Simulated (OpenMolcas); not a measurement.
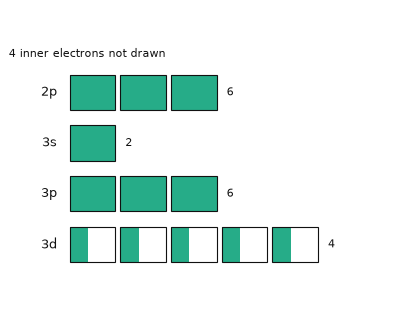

Figure 1. The outer shells of the leading configuration of the lowest level: a box for each of the 2l + 1 orbitals, shaded by the share of the shell that is filled, with the electron count at the right.

**Run report: Cr²⁺, multiconfigurational calculation (part 1 of 2)**

Cr²⁺, among 4 point charges of −2 e at 1.97 Å, tetrahedron (Td), whose field is part of the energies. Computed at this level: state-averaged CASSCF, active space 4 electrons in the shell 3d, basis ANO-RCC-VDZP, DKH2 scalar Hamiltonian, spin-orbit coupling by RASSI with atomic mean-field integrals (OpenMolcas).

### The input
```
&GATEWAY
Coord
1

Cr 0.0 0.0 0.0
Basis=ANO-RCC-VDZP
Group=NoSym
NoMove
AngMom=0.0 0.0 0.0
AMFI
XField
4 Angstrom 0
1.137380 1.137380 1.137380 -2.000000
1.137380 -1.137380 -1.137380 -2.000000
-1.137380 1.137380 -1.137380 -2.000000
-1.137380 -1.137380 1.137380 -2.000000
&SEWARD
&RASSCF
FileOrb=start.orb
Symmetry=1
Spin=5
nActEl=4 0 0
Inactive=9
Ras2=5
CIRoot=5 5 1
SDav=5
CIMx=300
Iter=120 100
PrWF=0.3
OrbListing=Nothing
MaxOrb=0
>>> COPY $Project.JobIph JOB001
&RASSCF
FileOrb=start.orb
Symmetry=1
Spin=3
nActEl=4 0 0
Inactive=9
Ras2=5
CIRoot=45 45 1
SDav=45
CIMx=300
Iter=120 100
PrWF=0.3
OrbListing=Nothing
MaxOrb=0
>>> COPY $Project.JobIph JOB002
&RASSCF
FileOrb=start.orb
Symmetry=1
Spin=1
nActEl=4 0 0
Inactive=9
Ras2=5
CIRoot=50 50 1
SDav=50
CIMx=300
Iter=120 100
PrWF=0.3
OrbListing=Nothing
MaxOrb=0
>>> COPY $Project.JobIph JOB003
&RASSI
NrOfJobIphs=3 5 45 50
1 2 3 4 5
1 2 3 4 5 6 7 8 9 10 11 12 13 14 15 16 17 18 19 20 21 22 23 24 25 26 27
28 29 30 31 32 33 34 35 36 37 38 39 40 41 42 43 44 45
1 2 3 4 5 6 7 8 9 10 11 12 13 14 15 16 17 18 19 20 21 22 23 24 25 26 27
28 29 30 31 32 33 34 35 36 37 38 39 40 41 42 43 44 45 46 47 48 49 50
IphNames
JOB001
JOB002
JOB003
EJob
SpinOrbit
DIPRint=1.0
SOCoupling=1000.0
Subsets=2
Property=9
'ANGMOM' 1 'ANGMOM' 2 'ANGMOM' 3 'MLTPL  1' 1 'MLTPL  1' 2 'MLTPL  1' 3
'AMFI' 1 'AMFI' 2 'AMFI' 3
SOProperty=3
'ANGMOM' 1 'ANGMOM' 2 'ANGMOM' 3
```

The file start.orb holds starting orbitals from an earlier step. A driver script formed the levels outside the program, from RASSI's spin-orbit matrix and the active-space energies, averaged over the components of each term or state.

Launched with:
```bash
OMP_NUM_THREADS=1 MOLCAS_MEM=1689 MOLCAS_PROJECT=a pymolcas a.inp > a.log  # once for each step of the input, in one work folder
```

### Log (extracts)
```
--- SEWARD ---
Basis set label: CR.ANO-RCC...5S4P2D1F.

      Electronic valence basis set:
      ------------------
      Associated Effective Charge  24.000000 au
      Associated Actual Charge     24.000000 au
      Nuclear Model: Point charge

      Shell  nPrim  nBasis  Cartesian Spherical Contaminant
         s      21       5        X
         p      15       4        X
         d      10       2                 X
         f       6       1                 X
                  Relativistic Douglas-Kroll-Hess integrals:
                    - DKH order of Hamiltonian: 2
                    - DKH order of Properties : 0
                  Atomic mean-field integrals
--- RASSCF ---
Wave function specifications:
      -----------------------------

      Number of closed shell electrons          18
      Number of electrons in active shells       4
      Max number of holes in RAS1 space          0
      Max nr of electrons in RAS3 space          0
      Number of inactive orbitals                9
      Number of active orbitals                  5
      Number of secondary orbitals              20
      Spin quantum number                      2.0
      State symmetry                             1
Orbital specifications:
      -----------------------

      Symmetry species                           1
                                                 a
      Frozen orbitals                            0
      Inactive orbitals                          9
      Active orbitals                            5
      RAS1 orbitals                              0
      RAS2 orbitals                              5
      RAS3 orbitals                              0
      Secondary orbitals                        20
      Deleted orbitals                           0
      Number of basis functions                 34
      Number of CSFs                             5
      Number of root(s) required                 5
      Iter CI   SX   CI       RASSCF       Energy    max ROT     max BLB   max BLB  Level Ln srch  Step   QN
          iter iter root      energy       change     param      element    value   shift minimum  type update
 Nr of preliminary CI iterations:   1
      Total energies have been shifted. Add                -1000.00 au
        1   1    7    0   -53.09956929    0.00E+00  -1.03E-01*   8  21 1 -1.67E-01*  0.36   0.00    SX    NO
        2   1    8    0   -53.16934255   -6.98E-02*  4.97E-02    9  22 1  1.28E-01*  0.52   0.00    SX    NO
        3   1    7    0   -53.18128600   -1.19E-02*  1.53E-02    8  21 1 -3.85E-02*  0.44   0.00    SX    NO
        4   1    7    0   -53.18334729   -2.06E-03*  1.20E-02    9  22 1  1.68E-02*  0.47   0.00    SX    NO
        5   1    7    0   -53.18377534   -4.28E-04* -4.81E-03    7  20 1 -8.37E-03*  0.46   0.89    QN   YES
        6   1    6    0   -53.18388147   -1.06E-04* -2.67E-03    8  21 1 -2.50E-03*  0.46   1.56    LS   YES
        7   1    6    0   -53.18389713   -1.57E-05*  1.09E-03   11  24 1 -9.04E-04*  0.46   1.01    QN   YES
        8   1    5    0   -53.18390041   -3.28E-06*  2.45E-04   10  23 1 -2.33E-04*  0.46   1.20    QN   YES
        9   1    5    0   -53.18390066   -2.47E-07*  5.21E-05    9  22 1 -5.14E-05   0.46   1.20    QN   YES
       10   1    4    0   -53.18390068   -1.51E-08*  8.95E-06   14  27 1  8.89E-06   0.46   1.10    QN   YES
       11   1    3    0   -53.18390068   -3.73E-10   1.16E-06    6  16 1  2.41E-06   0.46   1.14    QN   YES
      Convergence after 11 iterations
       12   1    3    0   -53.18390068   -1.50E-11   1.16E-06    6  16 1  7.60E-07   0.46   1.14    QN   YES
      Natural orbitals and occupation numbers for root  1
      sym 1:   1.000000  -0.000000   1.000000   1.000000   1.000000
      Natural orbitals and occupation numbers for root  2
      sym 1:   1.000000   1.000000   1.000000  -0.000000   1.000000
      Natural orbitals and occupation numbers for root  3
      sym 1:  -0.000000   1.000000   1.000000   1.000000   1.000000
::    RASSCF root number  1 Total energy:  -1053.18779729
::    RASSCF root number  2 Total energy:  -1053.18779729
::    RASSCF root number  3 Total energy:  -1053.18779729
::    RASSCF root number  4 Total energy:  -1053.17805575
::    RASSCF root number  5 Total energy:  -1053.17805575
--- RASSCF ---
Wave function specifications:
      -----------------------------

      Number of closed shell electrons          18
      Number of electrons in active shells       4
      Max number of holes in RAS1 space          0
      Max nr of electrons in RAS3 space          0
      Number of inactive orbitals                9
      Number of active orbitals                  5
      Number of secondary orbitals              20
      Spin quantum number                      1.0
      State symmetry                             1
Orbital specifications:
      -----------------------

      Symmetry species                           1
                                                 a
      Frozen orbitals                            0
      Inactive orbitals                          9
      Active orbitals                            5
      RAS1 orbitals                              0
      RAS2 orbitals                              5
      RAS3 orbitals                              0
      Secondary orbitals                        20
      Deleted orbitals                           0
      Number of basis functions                 34
      Number of CSFs                            45
      Number of root(s) required                45
      Iter CI   SX   CI       RASSCF       Energy    max ROT     max BLB   max BLB  Level Ln srch  Step   QN
          iter iter root      energy       change     param      element    value   shift minimum  type update
 Nr of preliminary CI iterations:   1
      Total energies have been shifted. Add                -1000.00 au
        1   1    7    0   -53.05199107    0.00E+00   1.53E-02   12  25 1 -1.81E-02*  0.46   0.00    SX    NO
        2   1    7    0   -53.05339211   -1.40E-03*  2.28E-03    7  20 1 -2.07E-02*  0.43   0.00    SX    NO
        3   1    7    0   -53.05361137   -2.19E-04* -3.21E-03   11  24 1 -2.76E-03*  0.44   0.00    SX    NO
        4   1    6    0   -53.05365312   -4.17E-05*  8.35E-04    7  20 1 -3.61E-03*  0.43   0.00    SX    NO
        5   1    6    0   -53.05366205   -8.93E-06*  7.93E-04    7  20 1  7.86E-04*  0.43   0.85    QN   YES
        6   1    6    0   -53.05366440   -2.35E-06*  3.67E-04   11  17 1  1.67E-04*  0.43   1.46    LS   YES
        7   1    6    0   -53.05366466   -2.62E-07*  2.03E-04    7  20 1 -1.94E-04*  0.43   1.00    QN   YES
        8   1    5    0   -53.05366477   -1.10E-07*  5.16E-05   12  25 1  4.33E-05   0.43   1.23    QN   YES
        9   1    4    0   -53.05366478   -7.55E-09  -7.95E-06    6  16 1  1.50E-05   0.43   1.13    QN   YES
      Convergence after  9 iterations
       10   1    4    0   -53.05366478   -3.13E-10  -7.95E-06    7  20 1  2.83E-06   0.43   1.13    QN   YES
      Natural orbitals and occupation numbers for root  1
      sym 1:   0.270875   0.818622   0.964084   0.267870   1.678549
      Natural orbitals and occupation numbers for root  2
      sym 1:   0.695300   0.260662   1.514827   0.393831   1.135380
      Natural orbitals and occupation numbers for root  3
      sym 1:   0.391692   0.260337   1.517858   0.697936   1.132177
::    RASSCF root number  1 Total energy:  -1053.10539264
::    RASSCF root number  2 Total energy:  -1053.10539264
::    RASSCF root number  3 Total energy:  -1053.10539264
::    RASSCF root number  4 Total energy:  -1053.10244837
::    RASSCF root number  5 Total energy:  -1053.10244837
::    RASSCF root number  6 Total energy:  -1053.10244837
::    RASSCF root number  7 Total energy:  -1053.09747110
::    RASSCF root number  8 Total energy:  -1053.09747110
::    RASSCF root number  9 Total energy:  -1053.09747110
::    RASSCF root number 10 Total energy:  -1053.09561617
::    RASSCF root number 11 Total energy:  -1053.09561617
::    RASSCF root number 12 Total energy:  -1053.08954144
::    RASSCF root number 13 Total energy:  -1053.08954144
::    RASSCF root number 14 Total energy:  -1053.08954144
::    RASSCF root number 15 Total energy:  -1053.08620631
::    RASSCF root number 16 Total energy:  -1053.08620631
::    RASSCF root number 17 Total energy:  -1053.08620631
::    RASSCF root number 18 Total energy:  -1053.08295879
::    RASSCF root number 19 Total energy:  -1053.08295879
::    RASSCF root number 20 Total energy:  -1053.08295879
::    RASSCF root number 21 Total energy:  -1053.08025369
::    RASSCF root number 22 Total energy:  -1053.08025369
::    RASSCF root number 23 Total energy:  -1053.08025369
::    RASSCF root number 24 Total energy:  -1053.08014976
::    RASSCF root number 25 Total energy:  -1053.07664025
::    RASSCF root number 26 Total energy:  -1053.07664025
::    RASSCF root number 27 Total energy:  -1053.07086946
::    RASSCF root number 28 Total energy:  -1053.07086946
::    RASSCF root number 29 Total energy:  -1053.07086946
::    RASSCF root number 30 Total energy:  -1053.06900038
--- RASSCF ---
Wave function specifications:
      -----------------------------

      Number of closed shell electrons          18
      Number of electrons in active shells       4
      Max number of holes in RAS1 space          0
      Max nr of electrons in RAS3 space          0
      Number of inactive orbitals                9
      Number of active orbitals                  5
      Number of secondary orbitals              20
      Spin quantum number                      0.0
      State symmetry                             1
Orbital specifications:
      -----------------------

      Symmetry species                           1
                                                 a
      Frozen orbitals                            0
      Inactive orbitals                          9
      Active orbitals                            5
      RAS1 orbitals                              0
      RAS2 orbitals                              5
      RAS3 orbitals                              0
      Secondary orbitals                        20
      Deleted orbitals                           0
      Number of basis functions                 34
      Number of CSFs                            50
      Number of root(s) required                50
      Iter CI   SX   CI       RASSCF       Energy    max ROT     max BLB   max BLB  Level Ln srch  Step   QN
          iter iter root      energy       change     param      element    value   shift minimum  type update
 Nr of preliminary CI iterations:   1
      Total energies have been shifted. Add                -1000.00 au
        1   1    6    0   -52.98937261    0.00E+00  -7.52E-03   14  27 1 -8.84E-03*  0.43   0.00    SX    NO
        2   1    7    0   -52.98970793   -3.35E-04* -1.30E-03    7  20 1 -1.05E-02*  0.42   0.00    SX    NO
        3   1    6    0   -52.98976234   -5.44E-05* -1.71E-03    7  20 1  1.67E-03*  0.43   0.00    SX    NO
        4   1    6    0   -52.98977328   -1.09E-05* -4.76E-04    7  20 1 -1.94E-03*  0.42   0.00    SX    NO
        5   1    6    0   -52.98977574   -2.46E-06* -3.91E-04    7  20 1  5.09E-04*  0.42   0.80    QN   YES
        6   1    5    0   -52.98977641   -6.73E-07*  3.03E-04   11  17 1  9.32E-05   0.42   1.40    QN   YES
        7   1    5    0   -52.98977652   -1.08E-07* -4.22E-05   14  27 1  2.45E-05   0.42   1.10    QN   YES
        8   1    4    0   -52.98977652   -3.14E-09  -7.34E-06   14  27 1  7.61E-06   0.42   1.21    QN   YES
      Convergence after  8 iterations
        9   1    4    0   -52.98977653   -1.98E-10  -7.34E-06    6  16 1  1.76E-06   0.42   1.21    QN   YES
      Natural orbitals and occupation numbers for root  1
      sym 1:   1.824439   0.117041   0.117041   0.117041   1.824439
      Natural orbitals and occupation numbers for root  2
      sym 1:   1.083001   0.082196   0.909154   0.173086   1.752563
      Natural orbitals and occupation numbers for root  3
      sym 1:   0.762870   1.216801   0.081301   0.320246   1.618783
::    RASSCF root number  1 Total energy:  -1053.07146574
::    RASSCF root number  2 Total energy:  -1053.06593997
::    RASSCF root number  3 Total energy:  -1053.06593997
::    RASSCF root number  4 Total energy:  -1053.06593997
::    RASSCF root number  5 Total energy:  -1053.06039127
::    RASSCF root number  6 Total energy:  -1053.06039127
::    RASSCF root number  7 Total energy:  -1053.06039127
::    RASSCF root number  8 Total energy:  -1053.05566006
::    RASSCF root number  9 Total energy:  -1053.05566006
::    RASSCF root number 10 Total energy:  -1053.05258121
::    RASSCF root number 11 Total energy:  -1053.05165972
::    RASSCF root number 12 Total energy:  -1053.05165972
::    RASSCF root number 13 Total energy:  -1053.05165972
::    RASSCF root number 14 Total energy:  -1053.05143974
::    RASSCF root number 15 Total energy:  -1053.04858001
::    RASSCF root number 16 Total energy:  -1053.04858001
::    RASSCF root number 17 Total energy:  -1053.04858001
::    RASSCF root number 18 Total energy:  -1053.04445162
::    RASSCF root number 19 Total energy:  -1053.04445162
::    RASSCF root number 20 Total energy:  -1053.03952873
::    RASSCF root number 21 Total energy:  -1053.03952873
::    RASSCF root number 22 Total energy:  -1053.03952873
::    RASSCF root number 23 Total energy:  -1053.02260518
::    RASSCF root number 24 Total energy:  -1053.01985230
::    RASSCF root number 25 Total energy:  -1053.01985230
::    RASSCF root number 26 Total energy:  -1053.01985230
::    RASSCF root number 27 Total energy:  -1053.01251772
::    RASSCF root number 28 Total energy:  -1053.01251772
::    RASSCF root number 29 Total energy:  -1052.99418511
::    RASSCF root number 30 Total energy:  -1052.99038874
```

(Continued in part 2.) Outcome of the run: converged.

Time and hardware: the OpenMolcas run behind this took 24 s on one thread of Arm Neoverse V1. The host was shared with other jobs.
